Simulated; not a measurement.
# Optical-spectrum calculation, with input and output: Ti3AlC2

The run: optical-spectrum calculation of Ti3AlC2 (12 atoms in the cell). Method and program: DFT LDA, scalar-relativistic, plane waves, PAW, no spin polarisation.

The structure derives from an entry of the Crystallography Open Database. It belongs to a series of runs on one base structure; here: independent-particle dielectric function.

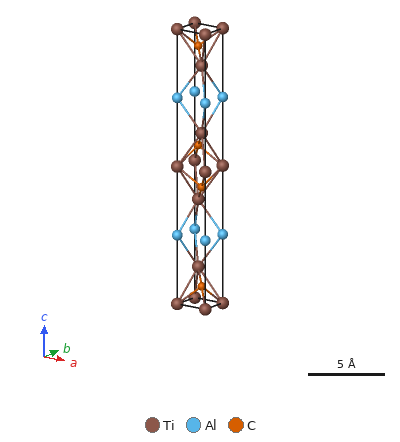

**Figure 1.** The structure as given in the input (ball-and-stick view of the cell of the calculation, seen slightly off an axis). An atom can appear more than once, as a periodic image.

Input file
```yaml
crystal:
  lattice:
    - [3.0277174542, 0.0, 0.0]
    - [-1.5138587271, 2.6220802308, 0.0]
    - [0.0, 0.0, 18.3453081978]
  atoms:
    - { symbol: Ti, position: [0.0, 0.0, 0.0] }
    - { symbol: Ti, position: [0.0, 0.0, 0.5] }
    - { symbol: Ti, position: [0.3333333333, 0.6666666667, 0.1271074051] }
    - { symbol: Ti, position: [0.6666666667, 0.3333333333, 0.6271074051] }
    - { symbol: Ti, position: [0.3333333333, 0.6666666667, 0.3728925949] }
    - { symbol: Ti, position: [0.6666666667, 0.3333333333, 0.8728925949] }
    - { symbol: Al, position: [0.0, 0.0, 0.25] }
    - { symbol: Al, position: [0.0, 0.0, 0.75] }
    - { symbol: C, position: [0.3333333333, 0.6666666667, 0.5692542139] }
    - { symbol: C, position: [0.6666666667, 0.3333333333, 0.0692542139] }
    - { symbol: C, position: [0.3333333333, 0.6666666667, 0.9307457861] }
    - { symbol: C, position: [0.6666666667, 0.3333333333, 0.4307457861] }
basis:
  ecutwfc: 420
kpoints:
  mp_grid: { grid: [12, 12, 2] }
hamiltonian:
  xc: lda
scf:
  occupations: { method: fermi_dirac, width: 0.15 }
  n_extra_bands: 48
output:
  eigenvalues: true
  optics: { e_range: [0, 14], sigma: 0.1, nscf_kmesh: { grid: [24, 24, 4] } }
checkpoint:
  read: start.run
  write: ck
  compress: false
  write_wavefunctions: false
  write_every: 100000
```

Command:
```bash
dft run input.yaml --threads 4 --pin off --max-ram 12288MiB --backend cpu --events-out ev --progress --plain --runs-dir out
```

The program's output
```
scf.n_extra_bands = 48 over 47 filled bands (N_el = 94.0): the run solves 95 bands
Engine: dft, x86_64-unknown-linux-gnu
Pseudopotentials: kind: paw
Pseudopotential: Ti, paw, valence charge 12, recommended cutoff 420 eV (normal), Ti.paw
Pseudopotential: Al, paw, valence charge 3, recommended cutoff 420 eV (normal), Al.paw
Pseudopotential: C, paw, valence charge 4, recommended cutoff 420 eV (normal), C.paw
Functional definition: SPW92
  exchange = slater_x
  correlation = pw_c
Crystal: 12 atoms, lattice volume = 145.642 Å³
Basis set: ecut = 420 eV, 2821 PW (Γ)
Bands: 95, of which v1, the nominal top of the filled ones, is band 47 counted from 1 (46 counted from 0)
Symmetry: 24 space group operations
Space group: P63/mmc (ITA 194), of the structure as read, at distance tolerance 5.3e-5 Å
k-points: 38 of 288
Non-local potential: Ti, projectors of the file, l = 0: 3, l = 1: 2, l = 2: 3, l = 3: 1
Non-local potential: Al, projectors of the file, l = 0: 2, l = 1: 2, l = 2: 1
Non-local potential: C, projectors of the file, l = 0: 2, l = 1: 2, l = 2: 1
PAW form: soft (Blöchl's): semilocal exchange-correlation on the pseudo side does not see the compensation charge
PAW frozen core: Ti, regenerated for the run's functional, and the local potential with it (the file was generated under x = pbe(κ = 0.804, μ = 0.2195149727645171), c = pbe(β = 0.06672455060314922))
PAW frozen core: Al, regenerated for the run's functional, and the local potential with it (the file was generated under x = pbe(κ = 0.804, μ = 0.2195149727645171), c = pbe(β = 0.06672455060314922))
PAW frozen core: C, regenerated for the run's functional, and the local potential with it (the file was generated under x = pbe(κ = 0.804, μ = 0.2195149727645171), c = pbe(β = 0.06672455060314922))
PAW one-centre angular grid: Ti, 590 points (default); XC on 64 Gauss nodes
PAW one-centre angular grid: Al, 110 points (default); XC on 64 Gauss nodes
PAW one-centre angular grid: C, 110 points (default); XC on 64 Gauss nodes
Initial density: read from a saved state, or passed on in memory by an earlier SCF of this step, an earlier step, the calling program or the single point that the run made first
Initial wavefunctions: pseudopotential atomic-orbital guess
Functional: x = slater, c = lda
iter 1 solved again at ethr=3.51e-8 eV; its pass at ethr=3.10e-3 eV (dr2=3.30e-5 eV) is discarded
SCF iter   1: F=—  HF=-16709.931426 eV  |F-HF|=—  |Δ(HF+E_count)|=         —  Δρ=6.66e-8  dr2=5.44e-12  ethr=3.51e-8  ⟨swp⟩=3.0  Hψ=22437  notcnv=0
eigensolver tolerance schedule: the retry pair's looser diagonalisation over-reported the residual by 6069376.67 of it (diagonalisation noise at an unbounded share of the residual, at the tolerance the schedule requests for it); recorded, not acted on — ethr = c·dr2/N_el stays at c = 1.0e-1
preconditioner: auto → Kerker (q_TF=auto, 2.536 Å⁻¹)  [metal: Δε(μ)=0.011 eV  Ē_g=10.903 eV  σ=0.150 eV  W_gap=0.02  n_scr=44 (ndim 8)  ℏωp=20.9 eV  f_vac=0.000  D(μ)=3.88/eV (n_scr^D=12)]
SCF iter   2: F=—  HF=-16709.931414 eV  |F-HF|=—  |Δ(HF+E_count)|=   1.22e-5  Δρ=2.97e-8  dr2=1.03e-12  ethr=1.00e-12  ⟨swp⟩=2.8  Hψ=5616  notcnv=0
iter 3 did not close the SCF: its close was put off for the readings that it lacked (scf_convergence_deferred on its scf_iter line)
SCF iter   3: F=-16709.931414 eV  HF=-16709.931414 eV  |F-HF|=3.64e-12  |Δ(HF+E_count)|=    0.00e0  Δρ=2.05e-8  dr2=5.25e-13  ethr=1.00e-12  ⟨swp⟩=1.0  Hψ=3610  notcnv=0
iter 4 did not close the SCF: its close was put off for the readings that it lacked (scf_convergence_deferred on its scf_iter line)
SCF iter   4: F=-16709.931414 eV  HF=-16709.931414 eV  |F-HF|=7.28e-12  |Δ(HF+E_count)|=    0.00e0  Δρ=9.77e-9  dr2=1.26e-13  ethr=1.00e-12  ⟨swp⟩=1.0  Hψ=3610  notcnv=0
iter 5 did not close the SCF: its close was put off for the readings that it lacked (scf_convergence_deferred on its scf_iter line)
SCF iter   5: F=-16709.931414 eV  HF=-16709.931414 eV  |F-HF|=7.28e-12  |Δ(HF+E_count)|=  7.28e-12  Δρ=3.71e-9  dr2=1.79e-14  ethr=1.00e-12  ⟨swp⟩=1.0  Hψ=3610  notcnv=0
iter 6 did not close the SCF: its close was put off for the readings that it lacked (scf_convergence_deferred on its scf_iter line)
SCF iter   6: F=-16709.931414 eV  HF=-16709.931414 eV  |F-HF|=0.00e0  |Δ(HF+E_count)|=  3.64e-12  Δρ=1.56e-9  dr2=3.09e-15  ethr=1.00e-12  ⟨swp⟩=1.0  Hψ=3610  notcnv=0
SCF iter   7: F=-16709.931414 eV  HF=-16709.931414 eV  |F-HF|=0.00e0  |Δ(HF+E_count)|=  3.64e-12  Δρ=1.01e-9  dr2=1.23e-15  ethr=1.00e-12  ⟨swp⟩=3.7  Hψ=9857  notcnv=0
SCF 1 converged in 7 iterations: F = -16709.931414 eV  dr2 = 1.23e-15
  greatest PAW one-centre occupation: 0.999 electrons in one spin orbital (limit 2), on the Ti atom at site 1 (counted from 0), in its partial waves of l = 0
```

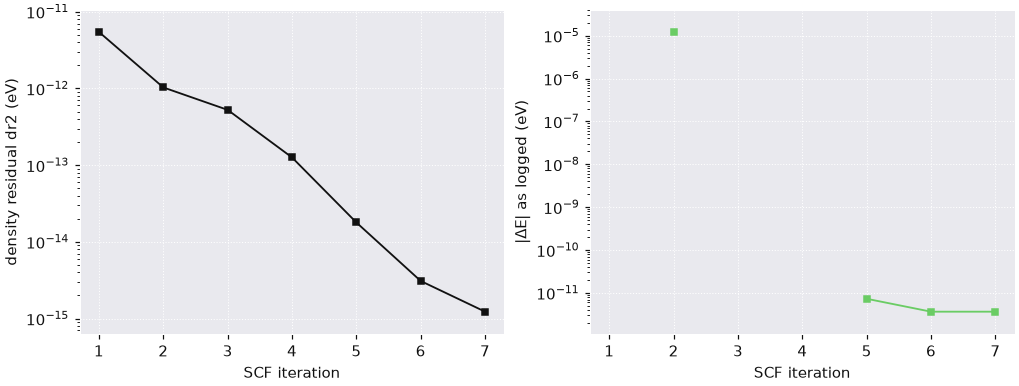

**Figure 2.** Convergence of the self-consistent field: density residual dr2 and size of the energy change against the SCF iteration. The residual falls at every step.

```
NSCF: frozen V_eff on 183 k-points
Optics k sum: 0 of 183 k-points
Optics k sum: 10 of 183 k-points
Optics k sum: 19 of 183 k-points
Optics k sum: 28 of 183 k-points
Optics k sum: 37 of 183 k-points
Optics k sum: 46 of 183 k-points
Optics k sum: 55 of 183 k-points
Optics k sum: 65 of 183 k-points
Optics k sum: 74 of 183 k-points
Optics k sum: 83 of 183 k-points
Optics k sum: 92 of 183 k-points
Optics k sum: 101 of 183 k-points
Optics k sum: 110 of 183 k-points
Optics k sum: 119 of 183 k-points
Optics k sum: 129 of 183 k-points
Optics k sum: 138 of 183 k-points
Optics k sum: 147 of 183 k-points
Optics k sum: 156 of 183 k-points
Optics k sum: 165 of 183 k-points
Optics k sum: 174 of 183 k-points
Optics k sum: 183 of 183 k-points
Optics k sum: 0 of 183 k-points
Optics k sum: 10 of 183 k-points
Optics k sum: 19 of 183 k-points
Optics k sum: 28 of 183 k-points
Optics k sum: 37 of 183 k-points
Optics k sum: 46 of 183 k-points
Optics k sum: 55 of 183 k-points
Optics k sum: 65 of 183 k-points
Optics k sum: 74 of 183 k-points
Optics k sum: 83 of 183 k-points
Optics k sum: 92 of 183 k-points
Optics k sum: 101 of 183 k-points
Optics k sum: 110 of 183 k-points
Optics k sum: 119 of 183 k-points
Optics k sum: 129 of 183 k-points
Optics k sum: 138 of 183 k-points
Optics k sum: 147 of 183 k-points
Optics k sum: 156 of 183 k-points
Optics k sum: 165 of 183 k-points
Optics k sum: 174 of 183 k-points
Optics k sum: 183 of 183 k-points
Optics k sum: 0 of 183 k-points
Optics k sum: 10 of 183 k-points
Optics k sum: 19 of 183 k-points
Optics k sum: 28 of 183 k-points
Optics k sum: 37 of 183 k-points
Optics k sum: 46 of 183 k-points
Optics k sum: 55 of 183 k-points
Optics k sum: 65 of 183 k-points
Optics k sum: 74 of 183 k-points
Optics k sum: 83 of 183 k-points
Optics k sum: 92 of 183 k-points
Optics k sum: 101 of 183 k-points
Optics k sum: 110 of 183 k-points
Optics k sum: 119 of 183 k-points
Optics k sum: 129 of 183 k-points
Optics k sum: 138 of 183 k-points
Optics k sum: 147 of 183 k-points
Optics k sum: 156 of 183 k-points
Optics k sum: 165 of 183 k-points
Optics k sum: 174 of 183 k-points
Optics k sum: 183 of 183 k-points
SCF converged after 7 iterations
Free energy (F): -16709.931414 eV
Harris-Foulkes:  -16709.931414 eV  (|F-HF|=0.00e0)
Internal energy: -16709.637121 eV  (E = F + TS)
E sigma→0 (E₀):  -16709.784267 eV
Entropy (-TS):   -0.294293 eV (-24.524 meV/atom)
Fermi energy:    12.684551 eV
--- Per-component energies (eV) ---
  E_band       = -826.778883
  E_kinetic    = 2055.454120
  E_local      = -8718.190221  (includes V_loc(G=0)·N_el)
  E_nonlocal   = 195.138654
  E_hartree    = 3872.458424
  E_xc         = -861.973872
  E_vxc        = -1042.071821  (∫ρ·V_xc dr)
  E_paw        = -7243.500786  (= ΣΔE_a)
  E_vpaw       = -1062.027088  (= ΣTr[D̂ρ^β])
  E_aug_tail   = 0.000625  (compensation charges beyond the density's cutoff)
  E_ewald      = -6011.342531
  E_core_change = 2.318465  (= ΣΔE_core)
  E_smearing   = -0.294293  (= −TS)
  E_closure    = 0.000000  (closes the sum)
  Σ components = -16709.931414   (vs F -16709.931414, Δ=0.00e0)
--- Band table (eV; the first three rows and the last of 38) ---
  k-point 0: bands = ["-43.1532", "-43.1532", "-43.0971", "-43.0970", "-43.0525", "-43.0524", "-20.0632", "-20.0618", "-19.7906", "-19.7876", "-19.5168", "-19.5168", "-19.5167", "-19.5167", "-19.5120", "-19.5103", "-19.4739", "-19.4739", "-19.4738", "-19.4738", "-19.4499", "-19.4499", "-19.4499", "-19.4499", "0.9430", "0.9762", "2.4323", "2.5472", "4.8802", "5.1735", "7.0036", "7.5365", "9.2919", "9.8999", "9.8999", "9.9013", "9.9013", "10.1151", "10.9567", "11.1861", "11.1861", "11.1906", "11.1906", "11.5995", "13.3171", "13.4149", "13.4149", "13.4251", "13.4251", "13.4378", "14.5471", "14.5471", "14.5696", "14.5696", "14.5785", "14.5785", "14.6260", "14.6260", "15.6127", "15.6127", "15.6509", "15.6509", "16.3316", "16.4976", "16.9956", "17.0632", "18.0048", "18.0048", "18.0758", "18.0758", "18.3086", "18.5406", "20.2375", "20.2375", "20.3411", "20.3411", "21.7919", "22.4373", "22.9855", "24.0974", "24.0974", "24.1682", "24.1682", "24.3717", "24.8462", "24.8462", "24.9687", "24.9687", "26.6152", "26.6294", "26.9264", "27.0771", "28.1268", "28.1491", "28.1754"]
  k-point 1: bands = ["-43.1532", "-43.1532", "-43.0970", "-43.0970", "-43.0525", "-43.0525", "-20.0625", "-20.0625", "-19.7891", "-19.7891", "-19.5167", "-19.5167", "-19.5167", "-19.5167", "-19.5111", "-19.5111", "-19.4739", "-19.4739", "-19.4739", "-19.4739", "-19.4499", "-19.4499", "-19.4499", "-19.4499", "0.9593", "0.9593", "2.4887", "2.4887", "5.0187", "5.0187", "7.2583", "7.2583", "9.6634", "9.6634", "9.9006", "9.9006", "9.9006", "9.9006", "11.1885", "11.1885", "11.1885", "11.1885", "11.3354", "11.3354", "13.3818", "13.3818", "13.4200", "13.4200", "13.4200", "13.4200", "14.5555", "14.5555", "14.5555", "14.5555", "14.6049", "14.6049", "14.6049", "14.6049", "15.6321", "15.6321", "15.6321", "15.6321", "16.4066", "16.4066", "17.0350", "17.0350", "18.0400", "18.0400", "18.0400", "18.0400", "18.4277", "18.4277", "20.2895", "20.2895", "20.2895", "20.2895", "21.9918", "21.9918", "23.7550", "23.7550", "24.1345", "24.1345", "24.1345", "24.1345", "24.9039", "24.9039", "24.9039", "24.9039", "26.7554", "26.7554", "26.9388", "26.9388", "28.0109", "28.0109", "28.5384"]
  k-point 2: bands = ["-43.1478", "-43.1477", "-43.0931", "-43.0931", "-43.0500", "-43.0500", "-20.0521", "-20.0508", "-19.7926", "-19.7898", "-19.5477", "-19.5473", "-19.5299", "-19.5289", "-19.5281", "-19.5280", "-19.4851", "-19.4847", "-19.4805", "-19.4804", "-19.4725", "-19.4724", "-19.4519", "-19.4518", "1.0699", "1.1008", "2.5015", "2.6018", "5.0176", "5.2693", "7.1676", "7.6705", "9.0973", "9.6574", "9.9502", "9.9516", "10.0479", "10.2929", "10.5921", "10.8963", "11.1589", "11.1629", "11.2898", "11.6152", "13.1941", "13.2243", "13.3192", "13.5056", "13.5120", "13.5254", "14.1333", "14.2505", "14.3669", "14.4066", "14.6700", "14.7758", "14.7804", "14.8185", "15.5765", "15.6209", "15.6456", "15.6844", "16.6697", "16.9110", "16.9398", "17.0712", "17.8776", "18.0704", "18.1068", "18.1426", "18.5790", "18.8706", "20.0278", "20.1518", "20.1890", "20.3083", "22.2243", "22.3760", "22.4083", "22.9898", "23.1199", "23.2145", "23.2477", "24.6160", "24.7723", "24.8400", "26.1151", "26.1624", "26.6404", "26.7557", "27.0911", "27.2155", "27.4346", "27.7035", "28.1778"]
  k-point 37: bands = ["-43.0414", "-43.0414", "-43.0305", "-43.0305", "-43.0305", "-43.0305", "-19.9106", "-19.9106", "-19.9103", "-19.9103", "-19.8941", "-19.8941", "-19.7681", "-19.7681", "-19.7678", "-19.7678", "-19.7518", "-19.7518", "-19.6123", "-19.6123", "-19.6113", "-19.6113", "-19.5512", "-19.5512", "3.3256", "3.3256", "3.3257", "3.3257", "8.2614", "8.2614", "8.9463", "8.9463", "9.0187", "9.0187", "9.4327", "9.4327", "9.9331", "9.9331", "10.0999", "10.0999", "10.4616", "10.4616", "11.3087", "11.3087", "11.5319", "11.5319", "11.9416", "11.9416", "13.0468", "13.0468", "14.7002", "14.7002", "14.7314", "14.7314", "15.1965", "15.1965", "15.4590", "15.4590", "15.6371", "15.6371", "16.0805", "16.0805", "16.3994", "16.3994", "16.4398", "16.4398", "17.9592", "17.9592", "18.0598", "18.0598", "18.1816", "18.1816", "18.7092", "18.7092", "18.9260", "18.9260", "19.6336", "19.6336", "20.2454", "20.2454", "21.6423", "21.6423", "23.3881", "23.3881", "25.4145", "25.4145", "25.4210", "25.4210", "25.4596", "25.4596", "26.7669", "26.7669", "27.2635", "27.2635", "28.3160"]
```

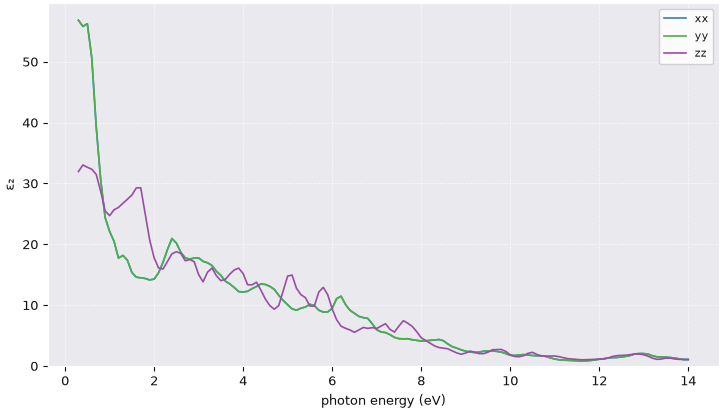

**Figure 3.** Imaginary part of the dielectric function from interband transitions of independent particles. Its largest value, about 49 on average over the axes, is at 0.3 eV.

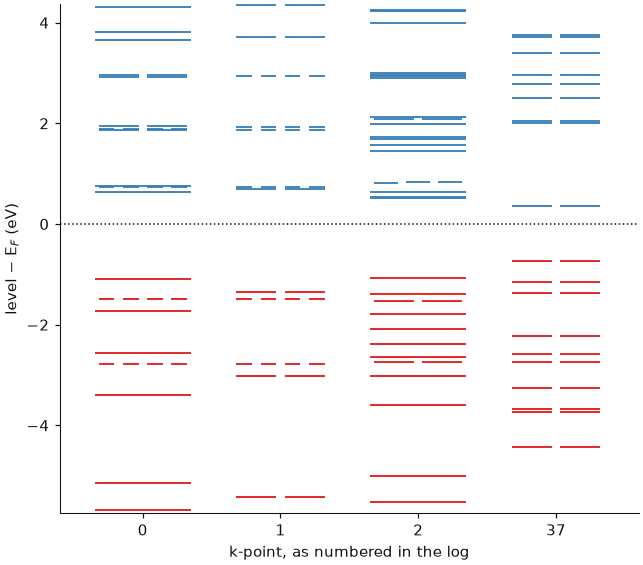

**Figure 4.** Kohn–Sham levels near the Fermi level (dotted) at the few k-points that the log prints; levels within 0.02 eV of each other stand side by side. The system is metallic on the full mesh.

Results in brief

```tsv
quantity	value
outcome	converged
space group (tolerance 0.01 Å)	P6₃/mmc (194)
electrons treated	94
free energy	−16709.9314 eV
Fermi energy	12.685 eV
gap on the k-point mesh	none (metallic)
hardware	4 threads of Oxide Virtual Turin-like (Zen 5), 32 GiB of memory available, shared host
wall time	19 min (CPU time 53 min)
peak memory	5.7 GiB
```

Remarks

Results for this metal are sensitive to the k-point mesh. The program warns: the optical spectrum is taken on partly filled bands.
